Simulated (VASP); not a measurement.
# How the atoms sit in BaRu₂As₂

BaRu₂As₂, tetragonal, space group I4/mmm (No. 139), a = 4.167 Å and c = 12.457 Å. This is the relaxed structure, by r²SCAN in VASP.

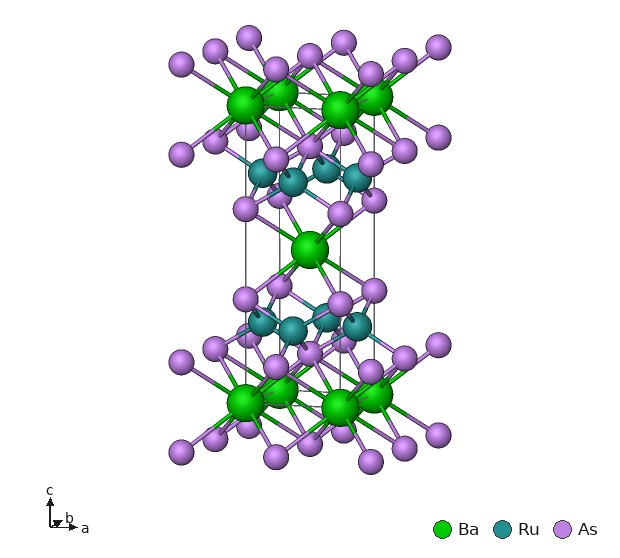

The frame is the conventional cell. Atoms beyond the cell are drawn where they complete the neighbours of those inside.

Each Ba has eight As neighbours, 3.50 Å away, at the corners of a cube. Each Ru has four As neighbours, 2.42 Å away, at the corners of a distorted tetrahedron. The BaAs₈ cubes share faces and edges with one another. The RuAs₄ tetrahedra share edges and corners with one another. Each As is bound to four Ba and four Ru. The bonds link all atoms into one three-dimensional net.

The conventional cell holds 2 formula units in 216.3 Å³, which makes a density of 7.51 g/cm³.

Measured cost: 14 min on 8 MPI ranks of AMD EPYC 9R45 (Zen 5), shared host (VASP, cell relaxation, r2SCAN, BaAs2Ru2, 5 atoms, k-mesh 10×10×10, cutoff 450 eV).
